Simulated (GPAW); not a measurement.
# Optical response of Al2Cu (Khatyrkite), part 2 of 2

Aim: the dielectric function of Al2Cu (Khatyrkite), and the optical constants that follow from it.

GPAW 26.7.0; DFT, PBE, plane-wave PAW (GPAW data sets), scalar-relativistic, RPA, optical limit.

So far. Step 3 (Ground state): There are states at the Fermi level within the smearing, so the occupations stay smeared and the carriers get a Drude term.

### Step 5. Spectrum

The spectrum is a sum over vertical transitions between filled and empty bands at the fixed density, so many empty bands are needed.

This step: DFT, PBE, plane-wave PAW (GPAW data sets), scalar-relativistic, RPA, optical limit (GPAW 26.7.0).

Contents of df.py:

```python
from gpaw.response.df import DielectricFunction

df = DielectricFunction('full.gpw', frequencies={'type': 'nonlinear', 'domega0': 0.03, 'omega2': 8},
                        ecut=50,
                        eta=0.15,
                        nbands=56,
                        rate=0.05,
                        txt='df.txt')
for direction in ['x', 'z']:
    df.get_dielectric_function(xc='RPA', direction=direction, filename=f'df_{direction}.csv')
```

The run is started by

```console
$ OMP_NUM_THREADS=1 python df.py
```

Numbers of over 12 decimals in the logs are rounded to 6 here.

Log:

```text
Using integrator: PointIntegrator
NonLinearFrequencyDescriptor(from 0.000 to 38.846 eV, 431 points)
Nonperiodic BCs:  [False False False]
Using integrator: PointIntegrator
NonLinearFrequencyDescriptor(from 0.000 to 38.846 eV, 431 points)
Nonperiodic BCs:  [False False False]
Using integrator: PointIntegrator

Calculating chi0 body with:
    Ground state adapter containing:
    Number of spins: 1
    Number of kpoints: 1728
    Number of irreducible kpoints: 242
    Number of completely occupied states: 14
    Number of partially occupied states: 20

    Linear response parametrization:
    q_c: [0.0, 0.0, 0.0]
    Number of frequency points: 431
    Planewave cutoff: 50.0
    Number of bands: 56
    Number of planewaves: 71
    Broadening (eta): 0.15

Integrating chi0 body.

Symmetries of q_c:
    Direct symmetries (Uq -> q): 8
    Indirect symmetries (TUq -> q): 0
In total 8 allowed symmetries.

242 groups of equivalent kpoints. 85.995370% reduction.

Integral kind: spectral function

Calculating chi0 optical extensions with:
    Ground state adapter containing:
    Number of spins: 1
    Number of kpoints: 1728
    Number of irreducible kpoints: 242
    Number of completely occupied states: 14
    Number of partially occupied states: 20

    Linear response parametrization:
    Number of frequency points: 431
    Planewave cutoff: 50.0
    Number of bands: 56
    Number of planewaves: 71
    Broadening (eta): 0.15
Integrating chi0 head and wings.

Symmetries of q_c:
    Direct symmetries (Uq -> q): 8
    Indirect symmetries (TUq -> q): 0
In total 8 allowed symmetries.

242 groups of equivalent kpoints. 85.995370% reduction.

Integral kind: spectral function wings

Calculating drude chi0 with:
    Number of frequency points:431
    Plasma frequency decay rate: 0.05 eV

    Ground state adapter containing:
    Number of spins: 1
    Number of kpoints: 1728
    Number of irreducible kpoints: 242
    Number of completely occupied states: 14
    Number of partially occupied states: 20

Symmetries of q_c:
    Direct symmetries (Uq -> q): 8
    Indirect symmetries (TUq -> q): 0
In total 8 allowed symmetries.

242 groups of equivalent kpoints. 85.995370% reduction.

Integral kind: intraband
Plasma frequency:
[[9.03+0.j 0.  +0.j 0.  +0.j]
 [0.  +0.j 9.03+0.j 0.  +0.j]
 [0.  +0.j 0.  +0.j 9.34+0.j]]
```

The job ended after 2.3 min (1 thread of Arm Neoverse V1, shared host; peak memory 0.39 GiB).

Some rows of df_x.csv (energy; Re and Im without local fields; Re and Im with them):

```text
0.000000, 32954.147363, 0.000000, 32953.550110, 0.000000
0.460735, -376.554326, 141.650511, -376.922786, 141.675538
0.943989, -82.325925, 35.971809, -82.791308, 35.663551
1.451455, -24.601490, 23.553922, -24.987188, 23.111954
1.984998, -9.128292, 32.091774, -9.337102, 31.246333
2.546682, -22.050764, 25.118522, -21.535941, 24.942687
3.138794, -17.231771, 12.826676, -17.090228, 12.886692
3.763875, -13.208798, 8.628526, -13.104282, 8.704597
4.424758, -9.393593, 5.460571, -9.367044, 5.460076
5.124608, -7.425022, 3.949820, -7.446723, 3.990824
5.866977, -5.462384, 2.781184, -5.471673, 2.768752
6.655862, -4.173213, 2.199682, -4.202364, 2.186692
7.495775, -3.157769, 1.574784, -3.180204, 1.543795
8.391833, -2.330718, 1.227903, -2.367110, 1.177239
9.349861, -1.754062, 1.047415, -1.765765, 0.978495
10.376517, -1.323852, 0.850751, -1.319700, 0.798852
11.479449, -0.963417, 0.705305, -0.948616, 0.661345
12.667487, -0.698096, 0.540039, -0.685932, 0.511557
13.950874, -0.397029, 0.421320, -0.389385, 0.383065
```

The Im ε has structure finer than the step of the table below, so its rows give means over 1 eV, whole bins alone (the curve runs from 0.305 to 14.0 eV). Peaks (eV: height): E ∥ x 2.1: 35.3; E ∥ z 2.8: 14.9.

Sum at mesh points, not converged in k. The Im ε by photon energy; means over each step:

```tsv
photon energy (eV)	E ∥ x	E ∥ z
1	41.3	51.9
2	29.6	21.1
3	16.2	11.7
4	7.27	7.35
5	4.26	4.29
6	2.63	2.71
7	1.86	1.79
8	1.33	1.41
9	1.06	1.11
10	0.861	0.886
11	0.718	0.767
12	0.596	0.657
13	0.463	0.550
```

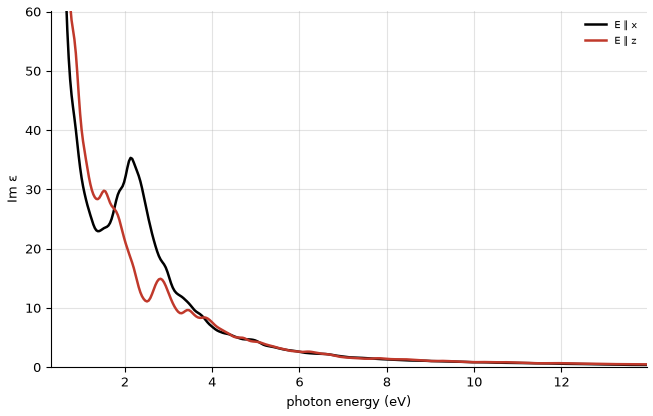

Im ε, plotted against photon energy. Below 1 eV the curve runs off the scale.

Values under 1 per cm are given as 1; sum at mesh points, not converged in k. The absorption coefficient by photon energy:

```tsv
photon energy (eV)	E ∥ x (1/cm)	E ∥ z (1/cm)
1.01	8.8e5	9.7e5
1.99	9.2e5	1.1e6
3.02	1.4e6	1.3e6
3.98	1.4e6	1.4e6
4.98	1.5e6	1.4e6
6.02	1.4e6	1.4e6
6.99	1.4e6	1.4e6
8.03	1.4e6	1.3e6
9.02	1.3e6	1.3e6
10.03	1.3e6	1.2e6
11.03	1.2e6	1.2e6
12.02	1.2e6	1.1e6
13.00	1.1e6	1.1e6
```

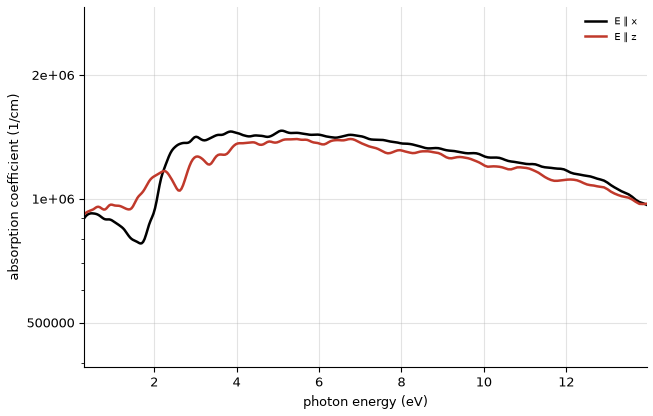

Absorption coefficient, plotted against photon energy.

Sum at mesh points, not converged in k. The reflectivity at normal incidence by photon energy; read off at these points:

```tsv
photon energy (eV)	E ∥ x (%)	E ∥ z (%)
1	91.2	91.5
2	66.3	80.8
3	76.8	74.4
4	76.9	71.4
5	72.6	70.0
6	72.3	69.1
7	70.5	69.8
8	67.1	62.7
9	63.4	60.9
10	60.1	56.1
11	55.4	51.3
12	53.8	45.4
13	52.8	44.4
```

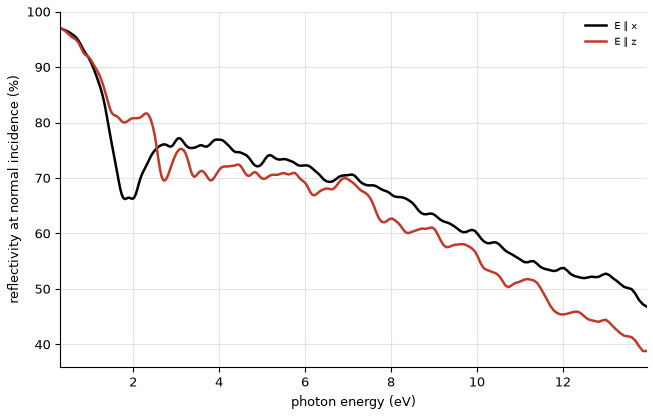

Reflectivity at normal incidence against photon energy.

Sum at mesh points, not converged in k. Loss function −Im 1/ε at q → 0 against energy loss; read off at these points:

```tsv
energy loss (eV)	E ∥ x	E ∥ z
1	0.00515	0.00448
2	0.0291	0.0175
3	0.0260	0.0328
4	0.0366	0.0482
5	0.0573	0.0676
6	0.0758	0.0904
7	0.102	0.110
8	0.148	0.179
9	0.211	0.239
10	0.296	0.356
11	0.426	0.482
12	0.561	0.714
13	0.774	0.947
```

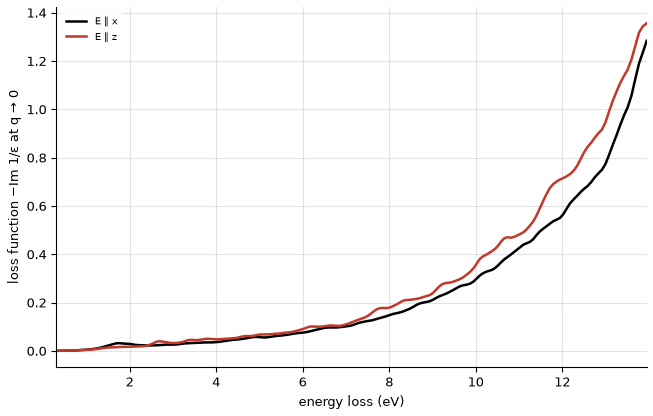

Loss function −Im 1/ε at q → 0, plotted against energy loss.

The Im ε, E ∥ x has structure finer than the step of the table below, so its rows give means over 1 eV, whole bins alone (the curve runs from 0.305 to 14.0 eV). Peaks (eV: height): without local fields 2.1: 36.3; with local fields 2.1: 35.3.

Sum at mesh points, not converged in k. Im ε, E ∥ x against photon energy; means over each step:

```tsv
photon energy (eV)	without local fields	with local fields
1	41.5	41.3
2	30.2	29.6
3	16.2	16.2
4	7.24	7.27
5	4.24	4.26
6	2.64	2.63
7	1.88	1.86
8	1.36	1.33
9	1.12	1.06
10	0.915	0.861
11	0.768	0.718
12	0.634	0.596
13	0.494	0.463
```

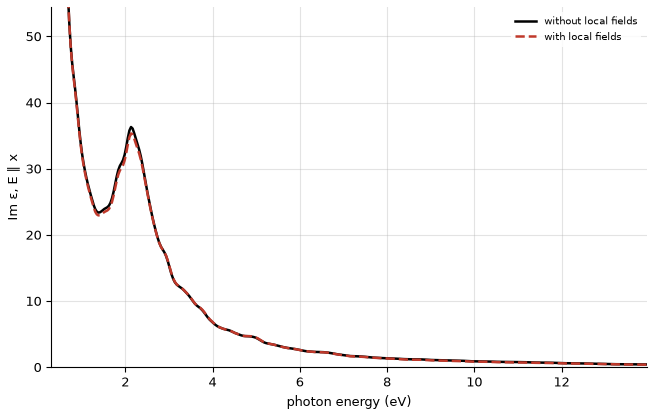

Im ε, E ∥ x against photon energy. Below 1 eV the curve runs off the scale.

Optical constants at common wavelengths, from n + ik = √ε:

```tsv
wavelength (nm)	n x	k x	R (%) x	1/α x	n z	k z	R (%) z	1/α z
800	2.34	5.028	74.3	13 nm	2.36	6.283	81.4	10 nm
532	3.03	5.287	72.6	8.0 nm	1.35	4.885	81.6	8.7 nm
450	1.97	4.899	76.0	7.3 nm	1.82	4.010	69.7	8.9 nm
405	1.55	4.551	77.2	7.1 nm	1.40	4.085	75.1	7.9 nm
308	0.94	3.543	76.9	6.9 nm	1.10	3.342	71.7	7.3 nm
248	0.78	2.869	72.6	6.9 nm	0.79	2.712	70.0	7.3 nm
193	0.53	2.165	69.8	7.1 nm	0.56	2.134	67.9	7.2 nm
```

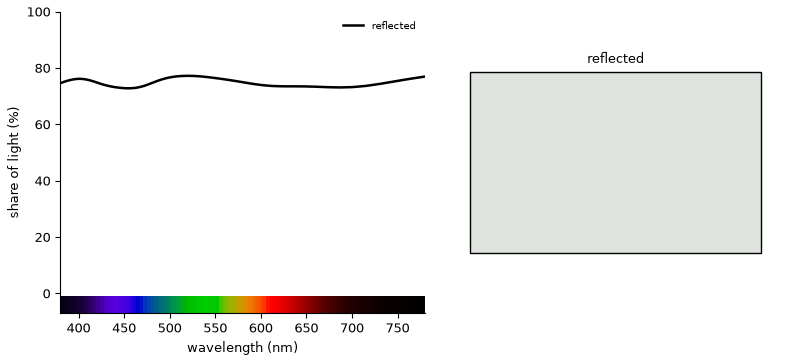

Light reflected across the visible range, with the colour that it makes of daylight (sRGB).

In reflection the computed colour is light grey: x = 0.312, y = 0.334, luminous reflectivity 76 %.

### Step 6. Results

At this level (PBE, RPA) Al2Cu is a metal. The mesh is too coarse to trust the carriers' weight, the reflectivity or the colour to better than tens of per cent. In reflection the computed colour is light grey: x = 0.312, y = 0.334, luminous reflectivity 76 %. The carriers' damping of 0.05 eV is typed, not computed; it shapes the response at the lowest energies. The atoms keep their fractional positions in the strained cell; they aren't relaxed. In this version of GPAW the matrix elements of the optical limit are incomplete, which can lower ε − 1 by up to a tenth where first-row anions or d states rule, and shift it by more in d metals. GPAW's carrier term has the form −ωp²/(ω + i·rate)², which damps like twice the rate and fails at low energy, so the curves leave the lowest energies out. The sum runs over mesh points 0.14 Å⁻¹ apart with no interpolation, so peaks are partly noise of the mesh, and the Drude plasma energy, a sum over the Fermi surface, isn't converged. Besides steps told in other documents, this task had 4 steps that ran out of time; those not told in a step above aren't shown.

[Machine, clock and banner lines and Python warnings are left out of the logs.]

[Logs are printed without paths, hosts, clocks, repeated set-up lines and the standing remarks that a program may print on its own settings, such as how far it seeks lower states.]

[Hosts, paths, dates, database ids (printed as entryN), source tags and the programs' standing remarks are cut or masked in the printed files.]
